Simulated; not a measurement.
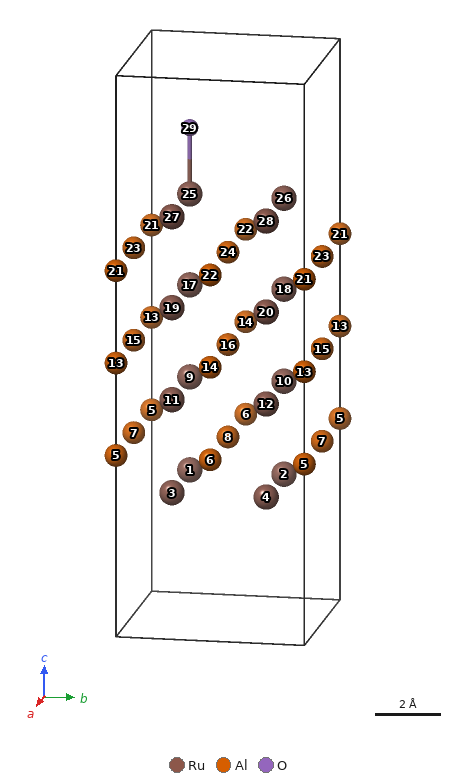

Figure 1. The structure as given in the input (ball-and-stick view of the cell of the calculation, with the vacuum cut short, seen slightly off an axis; atoms are numbered from 1 in the order of the input). An atom can appear more than once, as a periodic image.

**Al12Ru16O: geometry relaxation (part 1 of 3)**

The run: geometry relaxation of Al12Ru16O (slab, 29 atoms in the cell). Method and program: DFT PBE+D3(BJ), scalar-relativistic, plane waves, PAW, no spin polarisation.

The structure derives from an entry of the Crystallography Open Database. The input holds or restrains some coordinates. Forces given for the steps count only the free coordinates. It belongs to a series of runs on one base structure; here: O put at a top Ru site. Figures and captions count atoms from 1; the log counts them from 0 in places.

Log
```
Engine: dft, x86_64-unknown-linux-gnu
Pseudopotentials: kind: paw
Pseudopotential: Ru, paw, valence charge 16, recommended cutoff 420 eV (normal), Ru.paw
Pseudopotential: Al, paw, valence charge 3, recommended cutoff 420 eV (normal), Al.paw
Pseudopotential: O, paw, valence charge 6, recommended cutoff 420 eV (normal), O.paw
Functional definition: PBE
  parameter kappa = 0.804
  parameter beta = 0.06672455060314922
  exchange = pbe_x(kappa = kappa, mu = beta*pi^2/3)
  correlation = pbe_c(beta = beta)
Crystal: 29 atoms, lattice volume = 987.526 Å³
Basis set: ecut = 420 eV, 19221 PW (Γ), exchange–correlation on 80×80×384 points (8 copies of the dense FFT grid, shifted against one another)
Bands: 179, of which v1, the nominal top of the filled ones, is band 149 counted from 1 (148 counted from 0)
Symmetry: 8 space group operations
Space group: P4mm (ITA 99), of the structure as read, at distance tolerance 1.0e-4 Å
k-points: 6 of 25
Non-local potential: Ru, projectors of the file, l = 0: 3, l = 1: 2, l = 2: 2, l = 3: 1
Non-local potential: Al, projectors of the file, l = 0: 2, l = 1: 2, l = 2: 1
Non-local potential: O, projectors of the file, l = 0: 2, l = 1: 2, l = 2: 1
PAW form: soft (Blöchl's): semilocal exchange-correlation on the pseudo side does not see the compensation charge
PAW one-centre angular grid: Ru, 590 points (default); XC on 64 Gauss nodes
PAW one-centre angular grid: Al, 110 points (default); XC on 64 Gauss nodes
PAW one-centre angular grid: O, 110 points (default); XC on 64 Gauss nodes
Initial density: superposition of atomic densities (neutral atoms: chi_scale 0, normalization atom), corrected by the library's trained network
Initial wavefunctions: pseudopotential atomic-orbital guess
Functional: x = pbe(κ = 0.804, μ = 0.2195149727645171), c = pbe(β = 0.06672455060314922)
SCF iter   1: F=—  HF=-101086.081775 eV  |F-HF|=—  |Δ(HF+E_count)|=         —  Δρ=1.16e-2  dr2=1.40e1  ethr=1.77e-3  p=-0.423 e·Å  D=-7.75e-2 V/Å  ΔV_dip=2.16 eV  dr2_dipole=5.46e0  V_vac-E_F(+/−)=6.40/4.23 eV  ⟨swp⟩=9.5  Hψ=5329  notcnv=0  defer=9
efield: sawtooth ramp at fractional position 0.9804 (placed from the atoms, in the widest stretch of the axis that holds none; the zero of the levels goes with the place), width 0.0400; the density the first Hamiltonian is built on has a dipole p = -0.423 e·Å; the dipole correction subtracts the counter field D = -7.75e-2 V/Å, which shifts the + side's vacuum level by +2.16 eV against the − side's; the planar-averaged density in the ramp window peaks in size at 5.8e-5 e/Å³
preconditioner: auto → LDOS  [metal: Δε(μ)=0.031 eV  Ē_g=4.861 eV  σ=0.100 eV  W_gap=0.17  n_scr=174 (ndim 8)  ℏωp=15.4 eV  f_vac=0.546  D(μ)=38.91/eV (n_scr^D=330)  β→1.0]
SCF iter   2: F=—  HF=-101085.914731 eV  |F-HF|=—  |Δ(HF+E_count)|=   1.67e-1  Δρ=3.95e-3  dr2=1.66e-1  ethr=1.77e-3  p=-0.384 e·Å  D=-7.03e-2 V/Å  ΔV_dip=1.96 eV  dr2_dipole=1.01e-2  V_vac-E_F(+/−)=6.33/4.36 eV  ⟨swp⟩=2.0  Hψ=1279  notcnv=0  defer=58
SCF iter   3: F=—  HF=-101085.918259 eV  |F-HF|=—  |Δ(HF+E_count)|=   3.53e-3  Δρ=2.25e-3  dr2=1.30e-1  ethr=5.58e-5  p=-0.395 e·Å  D=-7.24e-2 V/Å  ΔV_dip=2.02 eV  dr2_dipole=1.53e-2  V_vac-E_F(+/−)=6.35/4.33 eV  ⟨swp⟩=3.2  Hψ=2340  notcnv=0  defer=96
SCF iter   4: F=—  HF=-101085.910283 eV  |F-HF|=—  |Δ(HF+E_count)|=   7.98e-3  Δρ=1.02e-3  dr2=2.83e-2  ethr=4.35e-5  p=-0.390 e·Å  D=-7.14e-2 V/Å  ΔV_dip=1.99 eV  dr2_dipole=1.04e-3  V_vac-E_F(+/−)=6.36/4.37 eV  ⟨swp⟩=1.3  Hψ=1045  notcnv=0  defer=96
SCF iter   5: F=—  HF=-101085.911265 eV  |F-HF|=—  |Δ(HF+E_count)|=   9.82e-4  Δρ=5.83e-4  dr2=6.76e-3  ethr=9.50e-6  p=-0.390 e·Å  D=-7.14e-2 V/Å  ΔV_dip=1.99 eV  dr2_dipole=1.89e-4  V_vac-E_F(+/−)=6.37/4.38 eV  ⟨swp⟩=1.8  Hψ=1233  notcnv=0  defer=96
SCF iter   6: F=—  HF=-101085.911110 eV  |F-HF|=—  |Δ(HF+E_count)|=   1.55e-4  Δρ=3.16e-4  dr2=1.72e-3  ethr=2.27e-6  p=-0.391 e·Å  D=-7.16e-2 V/Å  ΔV_dip=2.00 eV  dr2_dipole=1.49e-5  V_vac-E_F(+/−)=6.38/4.38 eV  ⟨swp⟩=1.7  Hψ=1287  notcnv=0  defer=46
SCF iter   7: F=—  HF=-101085.911155 eV  |F-HF|=—  |Δ(HF+E_count)|=   4.43e-5  Δρ=1.55e-4  dr2=4.06e-4  ethr=5.76e-7  p=-0.392 e·Å  D=-7.18e-2 V/Å  ΔV_dip=2.00 eV  dr2_dipole=2.05e-7  V_vac-E_F(+/−)=6.39/4.38 eV  ⟨swp⟩=1.8  Hψ=1114  notcnv=0  defer=43
SCF iter   8: F=—  HF=-101085.911169 eV  |F-HF|=—  |Δ(HF+E_count)|=   1.37e-5  Δρ=5.05e-5  dr2=4.57e-5  ethr=1.36e-7  p=-0.392 e·Å  D=-7.18e-2 V/Å  ΔV_dip=2.00 eV  dr2_dipole=4.18e-8  V_vac-E_F(+/−)=6.39/4.38 eV  ⟨swp⟩=2.0  Hψ=1431  notcnv=0  defer=43
SCF iter   9: F=-101085.911173 eV  HF=-101085.911177 eV  |F-HF|=4.67e-6  |Δ(HF+E_count)|=   8.69e-6  Δρ=2.26e-5  dr2=8.47e-6  ethr=7.55e-9  p=-0.392 e·Å  D=-7.18e-2 V/Å  ΔV_dip=2.01 eV  dr2_dipole=7.14e-8  V_vac-E_F(+/−)=6.39/4.38 eV  ⟨swp⟩=26.3  Hψ=12231  notcnv=0
SCF 1 converged in 9 iterations: F = -101085.911173 eV  dr2 = 8.47e-6
  Residual-converged pass: ⟨swp⟩=1.0  Hψ=1098  notcnv=0  max |occ|·‖R‖ = 7.0e-9 eV (tolerance 1.0e-8 eV)  dr2=8.47e-6  dr2_onsite=2.52e-7  max |Δocc| = 1.0e-10
  greatest PAW one-centre occupation: 0.999 electrons in one spin orbital (limit 2), on the Ru atom at site 27 (counted from 0), in its partial waves of l = 0
relax step   1: F+E_penalty+E_count = -101085.91117252 eV  Δ(F+E_penalty+E_count) = +0.000e0 eV  max|allowed force component| = 5.777e0 eV/Å  Δτ_max = 0.0000 Å  (9 SCF iters, dr2 threshold 2.25e-5 eV, accepted)
Initial density: handed on by an earlier stage of this run
Initial wavefunctions: those handed on with the density
iter 1 solved again at ethr=2.35e-3 eV; its pass at ethr=3.10e-3 eV (dr2=7.00e0 eV) is discarded
SCF iter   1: F=—  HF=-101087.775978 eV  |F-HF|=—  |Δ(HF+E_count)|=         —  Δρ=1.19e-2  dr2=6.50e0  ethr=2.35e-3  p=-0.392 e·Å  D=-7.18e-2 V/Å  ΔV_dip=2.01 eV  dr2_dipole=2.56e0  V_vac-E_F(+/−)=6.34/4.33 eV  ⟨swp⟩=1.3  Hψ=3757  notcnv=0  defer=65
efield: sawtooth ramp at fractional position 0.9804 (handed on by an earlier solve), width 0.0400; the density the first Hamiltonian is built on has a dipole p = -0.392 e·Å; the dipole correction subtracts the counter field D = -7.18e-2 V/Å, which shifts the + side's vacuum level by +2.01 eV against the − side's; the planar-averaged density in the ramp window peaks in size at 1.4e-6 e/Å³
preconditioner: auto → LDOS  [metal: Δε(μ)=0.007 eV  Ē_g=4.979 eV  σ=0.100 eV  W_gap=0.04  n_scr=174 (ndim 8)  ℏωp=15.4 eV  f_vac=0.547  D(μ)=31.88/eV (n_scr^D=248)  β→1.0]
SCF iter   2: F=—  HF=-101087.519634 eV  |F-HF|=—  |Δ(HF+E_count)|=   2.56e-1  Δρ=6.56e-3  dr2=2.97e-1  ethr=2.18e-3  p=-0.255 e·Å  D=-4.67e-2 V/Å  ΔV_dip=1.31 eV  dr2_dipole=7.08e-4  V_vac-E_F(+/−)=5.67/4.37 eV  ⟨swp⟩=2.3  Hψ=1501  notcnv=0  defer=66
SCF iter   3: F=—  HF=-101087.508473 eV  |F-HF|=—  |Δ(HF+E_count)|=   1.12e-2  Δρ=2.92e-3  dr2=1.51e-1  ethr=9.97e-5  p=-0.254 e·Å  D=-4.66e-2 V/Å  ΔV_dip=1.30 eV  dr2_dipole=1.01e-2  V_vac-E_F(+/−)=5.68/4.38 eV  ⟨swp⟩=2.7  Hψ=2352  notcnv=0  defer=93
SCF iter   4: F=—  HF=-101087.495692 eV  |F-HF|=—  |Δ(HF+E_count)|=   1.28e-2  Δρ=8.41e-4  dr2=1.74e-2  ethr=5.07e-5  p=-0.243 e·Å  D=-4.45e-2 V/Å  ΔV_dip=1.24 eV  dr2_dipole=2.98e-3  V_vac-E_F(+/−)=5.62/4.37 eV  ⟨swp⟩=1.7  Hψ=1216  notcnv=0  defer=93
SCF iter   5: F=—  HF=-101087.496028 eV  |F-HF|=—  |Δ(HF+E_count)|=   3.35e-4  Δρ=3.36e-4  dr2=1.59e-3  ethr=5.84e-6  p=-0.235 e·Å  D=-4.30e-2 V/Å  ΔV_dip=1.20 eV  dr2_dipole=5.32e-7  V_vac-E_F(+/−)=5.58/4.38 eV  ⟨swp⟩=2.0  Hψ=1794  notcnv=0  defer=92
SCF iter   6: F=—  HF=-101087.496161 eV  |F-HF|=—  |Δ(HF+E_count)|=   1.34e-4  Δρ=1.06e-4  dr2=1.52e-4  ethr=5.34e-7  p=-0.233 e·Å  D=-4.26e-2 V/Å  ΔV_dip=1.19 eV  dr2_dipole=6.62e-6  V_vac-E_F(+/−)=5.56/4.38 eV  ⟨swp⟩=2.0  Hψ=1756  notcnv=0  defer=92
SCF iter   7: F=-101087.496192 eV  HF=-101087.496219 eV  |F-HF|=2.70e-5  |Δ(HF+E_count)|=   5.76e-5  Δρ=5.53e-5  dr2=5.84e-5  ethr=3.36e-8  p=-0.232 e·Å  D=-4.25e-2 V/Å  ΔV_dip=1.19 eV  dr2_dipole=7.90e-7  V_vac-E_F(+/−)=5.56/4.38 eV  ⟨swp⟩=23.2  Hψ=12501  notcnv=0
SCF 2 converged in 7 iterations: F = -101087.496192 eV  dr2 = 5.84e-5
[... from here on the iterations of each SCF are left out, up to the last one ...]
relax step   2: F+E_penalty+E_count = -101087.49619200 eV  Δ(F+E_penalty+E_count) = -1.585e0 eV  max|allowed force component| = 3.089e0 eV/Å  Δτ_max = 0.1948 Å  (7 SCF iters, dr2 threshold 1.00e-4 eV, accepted)
efield: sawtooth ramp at fractional position 0.9804 (handed on by an earlier solve), width 0.0400; the density the first Hamiltonian is built on has a dipole p = -0.232 e·Å; the dipole correction subtracts the counter field D = -4.25e-2 V/Å, which shifts the + side's vacuum level by +1.19 eV against the − side's; the planar-averaged density in the ramp window peaks in size at 1.4e-6 e/Å³
preconditioner: auto → LDOS  [metal: Δε(μ)=0.013 eV  Ē_g=5.047 eV  σ=0.100 eV  W_gap=0.07  n_scr=174 (ndim 8)  ℏωp=15.4 eV  f_vac=0.548  D(μ)=31.33/eV (n_scr^D=232)  β→1.0]
SCF 3 converged in 8 iterations: F = -101087.487195 eV  dr2 = 2.15e-6
relax step   3: F+E_penalty+E_count = -101087.48719527 eV  Δ(F+E_penalty+E_count) = +8.997e-3 eV  max|allowed force component| = 4.747e0 eV/Å  Δτ_max = 0.1946 Å  (8 SCF iters, dr2 threshold 1.00e-4 eV, rejected (line search))
efield: sawtooth ramp at fractional position 0.9804 (handed on by an earlier solve), width 0.0400; the density the first Hamiltonian is built on has a dipole p = -0.158 e·Å; the dipole correction subtracts the counter field D = -2.89e-2 V/Å, which shifts the + side's vacuum level by +0.81 eV against the − side's; the planar-averaged density in the ramp window peaks in size at 1.5e-6 e/Å³
preconditioner: auto → LDOS  [metal: Δε(μ)=0.010 eV  Ē_g=4.999 eV  σ=0.100 eV  W_gap=0.06  n_scr=174 (ndim 8)  ℏωp=15.4 eV  f_vac=0.547  D(μ)=33.41/eV (n_scr^D=264)  β→1.0]
SCF 4 converged in 10 iterations: F = -101087.670050 eV  dr2 = 2.50e-8
relax step   4: F+E_penalty+E_count = -101087.67005017 eV  Δ(F+E_penalty+E_count) = -1.739e-1 eV  max|allowed force component| = 6.202e-1 eV/Å  Δτ_max = 0.0965 Å  (10 SCF iters, accepted)
efield: sawtooth ramp at fractional position 0.9804 (handed on by an earlier solve), width 0.0400; the density the first Hamiltonian is built on has a dipole p = -0.210 e·Å; the dipole correction subtracts the counter field D = -3.85e-2 V/Å, which shifts the + side's vacuum level by +1.08 eV against the − side's; the planar-averaged density in the ramp window peaks in size at 1.0e-6 e/Å³
preconditioner: auto → LDOS  [metal: Δε(μ)=0.027 eV  Ē_g=4.993 eV  σ=0.100 eV  W_gap=0.15  n_scr=174 (ndim 8)  ℏωp=15.4 eV  f_vac=0.546  D(μ)=32.41/eV (n_scr^D=248)  β→1.0]
SCF 5 converged in 7 iterations: F = -101087.707523 eV  dr2 = 2.70e-6
relax step   5: F+E_penalty+E_count = -101087.70752251 eV  Δ(F+E_penalty+E_count) = -3.747e-2 eV  max|allowed force component| = 5.884e-2 eV/Å  Δτ_max = 0.0986 Å  (7 SCF iters, dr2 threshold 2.40e-5 eV, accepted)
SCF iter   1: F=—  HF=-101087.714610 eV  |F-HF|=—  |Δ(HF+E_count)|=         —  Δρ=1.51e-3  dr2=6.81e-2  ethr=8.55e-5  p=-0.226 e·Å  D=-4.14e-2 V/Å  ΔV_dip=1.16 eV  dr2_dipole=8.61e-3  V_vac-E_F(+/−)=5.53/4.37 eV  ⟨swp⟩=2.2  Hψ=1830  notcnv=0  defer=86
efield: sawtooth ramp at fractional position 0.9804 (handed on by an earlier solve), width 0.0400; the density the first Hamiltonian is built on has a dipole p = -0.226 e·Å; the dipole correction subtracts the counter field D = -4.14e-2 V/Å, which shifts the + side's vacuum level by +1.16 eV against the − side's; the planar-averaged density in the ramp window peaks in size at 9.0e-7 e/Å³
preconditioner: auto → LDOS  [metal: Δε(μ)=0.019 eV  Ē_g=4.985 eV  σ=0.100 eV  W_gap=0.11  n_scr=174 (ndim 8)  ℏωp=15.4 eV  f_vac=0.546  D(μ)=32.71/eV (n_scr^D=248)  β→1.0]
SCF iter   2: F=—  HF=-101087.712154 eV  |F-HF|=—  |Δ(HF+E_count)|=   2.46e-3  Δρ=6.97e-4  dr2=1.94e-2  ethr=2.28e-5  p=-0.229 e·Å  D=-4.19e-2 V/Å  ΔV_dip=1.17 eV  dr2_dipole=4.75e-3  V_vac-E_F(+/−)=5.55/4.38 eV  ⟨swp⟩=2.0  Hψ=1527  notcnv=0  defer=87
SCF iter   3: F=—  HF=-101087.712118 eV  |F-HF|=—  |Δ(HF+E_count)|=   3.55e-5  Δρ=4.72e-4  dr2=6.25e-3  ethr=6.51e-6  p=-0.227 e·Å  D=-4.16e-2 V/Å  ΔV_dip=1.16 eV  dr2_dipole=3.15e-5  V_vac-E_F(+/−)=5.54/4.37 eV  ⟨swp⟩=2.7  Hψ=1753  notcnv=0  defer=87
SCF iter   4: F=—  HF=-101087.711041 eV  |F-HF|=—  |Δ(HF+E_count)|=   1.08e-3  Δρ=1.40e-4  dr2=4.17e-4  ethr=2.10e-6  p=-0.228 e·Å  D=-4.18e-2 V/Å  ΔV_dip=1.17 eV  dr2_dipole=1.17e-5  V_vac-E_F(+/−)=5.54/4.37 eV  ⟨swp⟩=3.0  Hψ=2019  notcnv=0  defer=87
SCF iter   5: F=—  HF=-101087.711031 eV  |F-HF|=—  |Δ(HF+E_count)|=   1.04e-5  Δρ=5.73e-5  dr2=4.77e-5  ethr=1.40e-7  p=-0.228 e·Å  D=-4.18e-2 V/Å  ΔV_dip=1.17 eV  dr2_dipole=9.49e-7  V_vac-E_F(+/−)=5.54/4.37 eV  ⟨swp⟩=3.0  Hψ=1837  notcnv=0  defer=87
SCF iter   6: F=—  HF=-101087.710768 eV  |F-HF|=—  |Δ(HF+E_count)|=   2.62e-4  Δρ=1.82e-5  dr2=6.43e-6  ethr=1.60e-8  p=-0.228 e·Å  D=-4.18e-2 V/Å  ΔV_dip=1.17 eV  dr2_dipole=2.96e-7  V_vac-E_F(+/−)=5.54/4.37 eV  ⟨swp⟩=2.0  Hψ=1619  notcnv=0  defer=87
SCF iter   7: F=—  HF=-101087.710773 eV  |F-HF|=—  |Δ(HF+E_count)|=   4.43e-6  Δρ=6.07e-6  dr2=9.10e-7  ethr=2.16e-9  p=-0.228 e·Å  D=-4.18e-2 V/Å  ΔV_dip=1.17 eV  dr2_dipole=2.25e-7  V_vac-E_F(+/−)=5.54/4.37 eV  ⟨swp⟩=2.0  Hψ=1302  notcnv=0  defer=87
SCF iter   8: F=-101087.710774 eV  HF=-101087.710774 eV  |F-HF|=1.66e-7  |Δ(HF+E_count)|=   9.74e-7  Δρ=2.10e-6  dr2=6.38e-8  ethr=3.36e-11  p=-0.228 e·Å  D=-4.18e-2 V/Å  ΔV_dip=1.17 eV  dr2_dipole=6.57e-10  V_vac-E_F(+/−)=5.54/4.37 eV  ⟨swp⟩=18.8  Hψ=10138  notcnv=0
SCF 6 converged in 8 iterations: F = -101087.710774 eV  dr2 = 6.38e-8
relax step   6: F+E_penalty+E_count = -101087.71077406 eV  Δ(F+E_penalty+E_count) = -3.252e-3 eV  max|allowed force component| = 1.322e-2 eV/Å  Δτ_max = 0.0160 Å  (8 SCF iters, accepted)
```

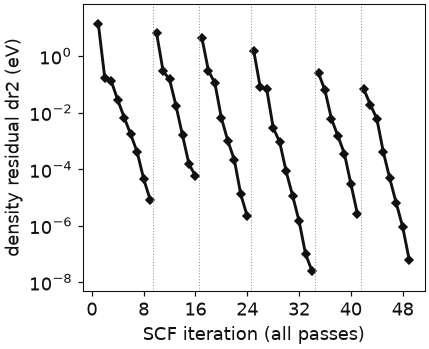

Figure 2. Convergence of the self-consistent field: density residual dr2 against the SCF iteration. The dotted lines part the SCF passes of the relaxation: geometry steps, rejected trials and re-solves on a re-selected basis. The 6 passes take 7 to 10 iterations each, 49 in all.

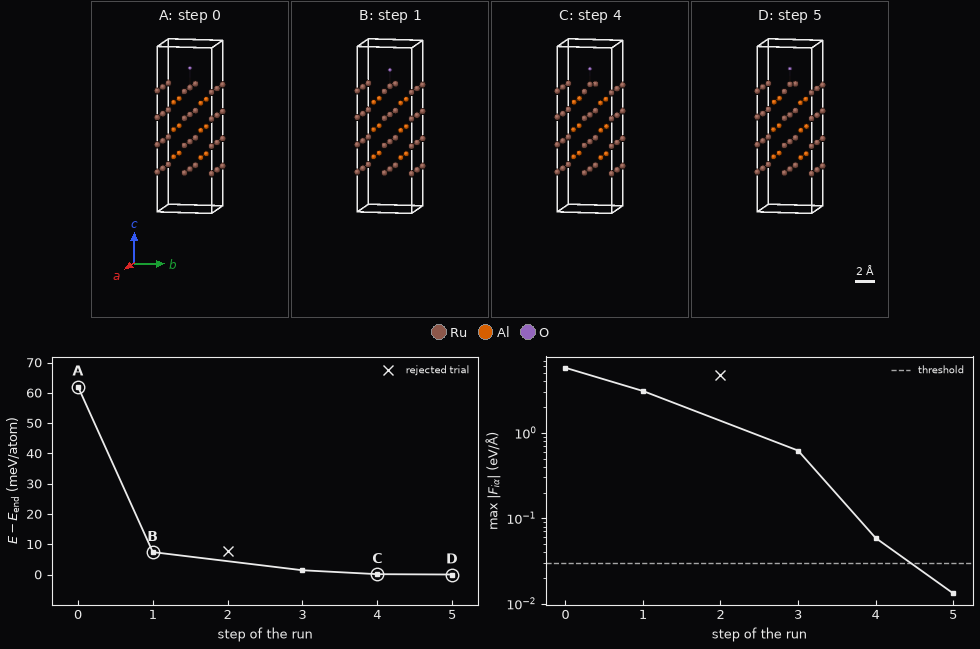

Figure 3. Frames of the restrained relaxation (ball-and-stick view of the cell of the calculation, with the vacuum cut short (origin shifted), seen slightly off an axis) above the curves, on which the letters mark them (the first geometry is step 0 here and step 1 in the log).

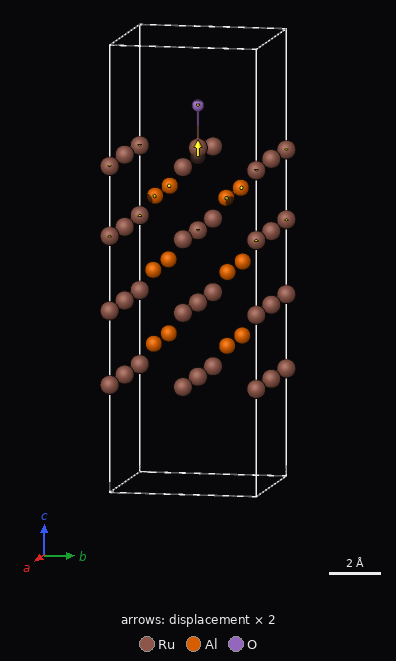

Figure 4. Start (faint) and end (solid) with the displacements as yellow arrows, magnified 2 times (ball-and-stick view of the cell of the calculation, with the vacuum cut short (origin shifted), seen slightly off an axis). After 5 geometry steps the energy has fallen by 62.1 meV per atom. Largest force component: 5.8 eV/Å at the start, 0.013 eV/Å at the end. The line search rejected the trial step at point 2 (counted from 0) and went back. The largest move is that of Ru25, 0.36 Å. Largest moves by element: Ru 0.36 Å, Al 0.07 Å, O 0.06 Å. The cell doesn't change. Distances before and after: Ru25–O29 2.120 → 1.701 Å. (Atoms are counted from 1 in the order of the input.)

Time and hardware: the PBE+D3(BJ) relaxation behind this (29 atoms in its input) took 4.5 min of wall time on 4 threads of AMD EPYC 7R43 (Zen 3), with a peak memory of 3.6 GiB. Launch command: `dft run input.yaml --threads 4 --pin off --max-ram 10240MiB --backend cpu --events-out ev --progress --plain --runs-dir out`. The host was shared with other jobs. The program was a development build.
